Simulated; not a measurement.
**ZnSe: single-point calculation**

- system: ZnSe (F-43m, 2 atoms in the cell)
- method: DFT PBEsol, scalar-relativistic, plane waves, PAW, no spin polarisation

The structure derives from an entry of the Crystallography Open Database. Figures and captions count atoms from 1; the log counts them from 0 in places.

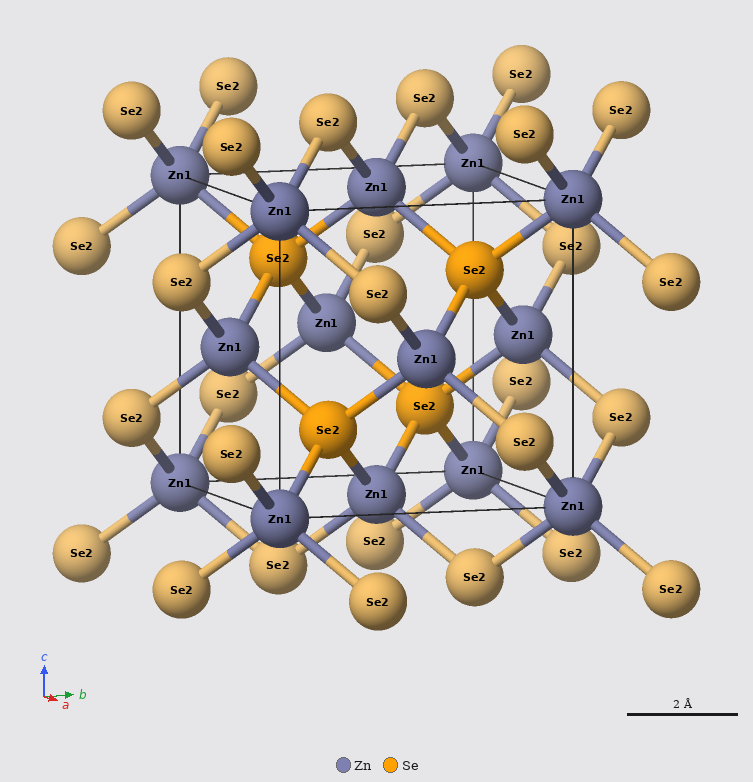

Fig. 1: The input geometry (ball-and-stick view of the cell 4 times as large as that of the calculation, set on its symmetry axes, seen slightly off an axis; neighbours outside the cell are drawn fainter; atoms are numbered from 1 in the order of the input). Near neighbours in the crystal (not all of them lie inside the picture): Zn has 4 Se at 2.46 Å; Se has 4 Zn at 2.46 Å.

**Input**
```yaml
crystal:
  lattice:
    - [0.0, 2.8352537747, 2.8352537747]
    - [2.8352537747, 0.0, 2.8352537747]
    - [2.8352537747, 2.8352537747, 0.0]
  atoms:
    - { symbol: Zn, position: [0.0, 0.0, 0.0] }
    - { symbol: Se, position: [0.25, 0.25, 0.25] }
basis:
  ecutwfc: 420
kpoints:
  mp_grid: { grid: [8, 8, 8] }
hamiltonian:
  xc: pbesol
scf:
  occupations: { method: fixed }
output:
  forces: true
  stress: true
  eigenvalues: true
```

Launched with:
```bash
dft run input.yaml --threads 1 --pin off --max-ram 2560MiB --backend cpu --events-out ev --progress --plain --runs-dir out
```

**Output**
```
Engine: dft, x86_64-unknown-linux-gnu
Pseudopotentials: kind: paw
Pseudopotential: Zn, paw, valence charge 12, recommended cutoff 420 eV (normal), Zn.paw
Pseudopotential: Se, paw, valence charge 16, recommended cutoff 420 eV (normal), Se.paw
Functional definition: PBEsol
  exchange = pbesol_x
  correlation = pbesol_c
Crystal: 2 atoms, lattice volume = 45.583 Å³
Basis set: ecut = 420 eV, 893 PW (Γ), exchange–correlation on 54×54×54 points (8 copies of the dense FFT grid, shifted against one another)
Bands: 18, of which v1, the nominal top of the filled ones, is band 14 counted from 1 (13 counted from 0)
Symmetry: 24 space group operations
Space group: F-43m (ITA 216), of the structure as read, at distance tolerance 3.6e-5 Å
k-points: 29 of 512 (time reversal used)
Non-local potential: Zn, projectors of the file, l = 0: 2, l = 1: 2, l = 2: 3, l = 3: 1
Non-local potential: Se, projectors of the file, l = 0: 2, l = 1: 2, l = 2: 3, l = 3: 1
PAW form: soft (Blöchl's): semilocal exchange-correlation on the pseudo side does not see the compensation charge
PAW frozen core: Zn, regenerated for the run's functional, and the local potential with it (the file was generated under x = pbe(κ = 0.804, μ = 0.2195149727645171), c = pbe(β = 0.06672455060314922))
PAW frozen core: Se, regenerated for the run's functional, and the local potential with it (the file was generated under x = pbe(κ = 0.804, μ = 0.2195149727645171), c = pbe(β = 0.06672455060314922))
PAW one-centre angular grid: Zn, 590 points (default); XC on 64 Gauss nodes
PAW one-centre angular grid: Se, 590 points (default); XC on 64 Gauss nodes
Initial density: superposition of atomic densities (neutral atoms: chi_scale 0, normalization atom), corrected by the library's trained network
Initial wavefunctions: pseudopotential atomic-orbital guess
Functional: x = pbesol(κ = 0.804, μ = 0.12345679012345678), c = pbesol(β = 0.046)
SCF iter   1: F=—  HF=-8706.453495 eV  |F-HF|=—  |Δ(HF+E_count)|=         —  Δρ=3.87e-3  dr2=6.84e-3  ethr=1.77e-3  ⟨swp⟩=5.0  Hψ=2387  notcnv=0  defer=52
preconditioner: auto → none  [insulator: Δε(μ)=1.131 eV  Ē_g=11.806 eV  n_scr=14 (ndim 8)  ℏωp=23.3 eV  f_vac=0.122  ε∞_Penn≈4.9]
SCF iter   2: F=—  HF=-8706.451089 eV  |F-HF|=—  |Δ(HF+E_count)|=   2.41e-3  Δρ=9.68e-4  dr2=2.58e-4  ethr=2.44e-5  ⟨swp⟩=2.0  Hψ=1067  notcnv=0  defer=53
SCF iter   3: F=—  HF=-8706.451055 eV  |F-HF|=—  |Δ(HF+E_count)|=   3.47e-5  Δρ=7.81e-4  dr2=1.60e-4  ethr=9.21e-7  ⟨swp⟩=2.0  Hψ=817  notcnv=0  defer=53
SCF iter   4: F=—  HF=-8706.451037 eV  |F-HF|=—  |Δ(HF+E_count)|=   1.79e-5  Δρ=2.43e-4  dr2=1.78e-5  ethr=5.70e-7  ⟨swp⟩=2.0  Hψ=725  notcnv=0  defer=10
SCF iter   5: F=—  HF=-8706.451042 eV  |F-HF|=—  |Δ(HF+E_count)|=   4.91e-6  Δρ=5.52e-5  dr2=8.57e-7  ethr=6.37e-8  ⟨swp⟩=2.0  Hψ=612  notcnv=0
SCF iter   6: F=-8706.451042 eV  HF=-8706.451042 eV  |F-HF|=2.10e-8  |Δ(HF+E_count)|=   7.11e-7  Δρ=7.67e-6  dr2=1.82e-8  ethr=3.57e-10  ⟨swp⟩=6.0  Hψ=2457  notcnv=0
SCF 1 converged in 6 iterations: F = -8706.451042 eV  dr2 = 1.82e-8
  greatest PAW one-centre occupation: 1.000 electrons in one spin orbital (limit 2), on the Se atom at site 1 (counted from 0), in its partial waves of l = 2
```

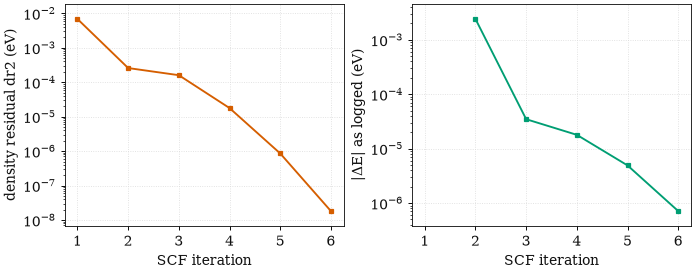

Fig. 2: Convergence of the self-consistent field: density residual dr2 and size of the energy change against the SCF iteration. The residual falls at every step.

```
SCF converged after 6 iterations
Free energy (F): -8706.451042 eV
Harris-Foulkes:  -8706.451042 eV  (|F-HF|=2.10e-8)
Internal energy: -8706.451042 eV  (E = F + TS)
E sigma→0 (E₀):  -8706.451042 eV
Fermi energy:    6.626014 eV
--- Per-component energies (eV) ---
  E_band       = -386.568405
  E_kinetic    = 249.934483
  E_local      = -4396.982612  (includes V_loc(G=0)·N_el)
  E_nonlocal   = 22.795850
  E_hartree    = 2033.400297
  E_xc         = -238.863561
  E_vxc        = -150.433539  (∫ρ·V_xc dr)
  E_paw        = -3658.992738  (= ΣΔE_a)
  E_vpaw       = -178.683284  (= ΣTr[D̂ρ^β])
  E_aug_tail   = -0.000883  (compensation charges beyond the density's cutoff)
  E_ewald      = -2719.547684
  E_core_change = 1.805805  (= ΣΔE_core)
  E_smearing   = -0.000000  (= −TS)
  E_closure    = 0.000000  (closes the sum)
  Σ components = -8706.451042   (vs F -8706.451042, Δ=0.00e0)
--- Forces (eV/Å), atoms counted from 1 ---
  atom   1  Zn     0.00000000    -0.00000000     0.00000000
  atom   2  Se    -0.00000000     0.00000000    -0.00000000
  max |Σ_I F_I| component: 1.57e-16 eV/Å
--- Stress (GPa, compression-positive) ---
       -1.224870      -0.000000      -0.000000
       -0.000000      -1.224870       0.000000
        0.000000       0.000000      -1.224870
  P = ⅓ Tr σ = -1.2249 GPa (-12.249 kbar)
--- Band table (eV; the first three rows and the last of 29) ---
  k-point 0: bands = ["-40.2820", "-40.2820", "-40.2820", "-40.2775", "-40.2775", "-6.6519", "0.0757", "0.0757", "0.0757", "0.4458", "0.4458", "6.6260", "6.6260", "6.6260", "7.7874", "12.3719", "12.3719", "12.3719"]
  k-point 1: bands = ["-40.2819", "-40.2819", "-40.2819", "-40.2775", "-40.2775", "-6.5507", "0.0816", "0.0915", "0.0915", "0.4444", "0.4444", "5.2785", "6.4729", "6.4729", "8.8025", "12.2916", "12.6264", "12.6265"]
  k-point 2: bands = ["-40.2819", "-40.2819", "-40.2819", "-40.2775", "-40.2775", "-6.2880", "0.1263", "0.1263", "0.1346", "0.4458", "0.4458", "3.5481", "6.1463", "6.1463", "9.2777", "13.0029", "13.0029", "13.0804"]
  k-point 28: bands = ["-40.2819", "-40.2818", "-40.2816", "-40.2775", "-40.2774", "-5.5839", "0.1907", "0.2823", "0.4122", "0.4155", "0.7451", "1.9179", "3.8372", "3.9330", "11.9889", "12.1385", "13.4912", "14.2127"]
```

**Key numbers**

| quantity | value |
| --- | --- |
| outcome | converged |
| space group (tolerance 0.01 Å) | F-43m (216) |
| electrons treated | 28 |
| free energy | −8706.4510 eV |
| Fermi energy | 6.626 eV |
| gap on the k-point mesh | 1.16 eV |
| pressure | −1.22 GPa |
| largest force (length of the vector) | under 0.001 eV/Å |
| hardware | 1 thread of Intel Xeon @ 2.70GHz, 189 GiB of memory available, shared host |
| wall time | 2.9 s |
| peak memory | 0.34 GiB |
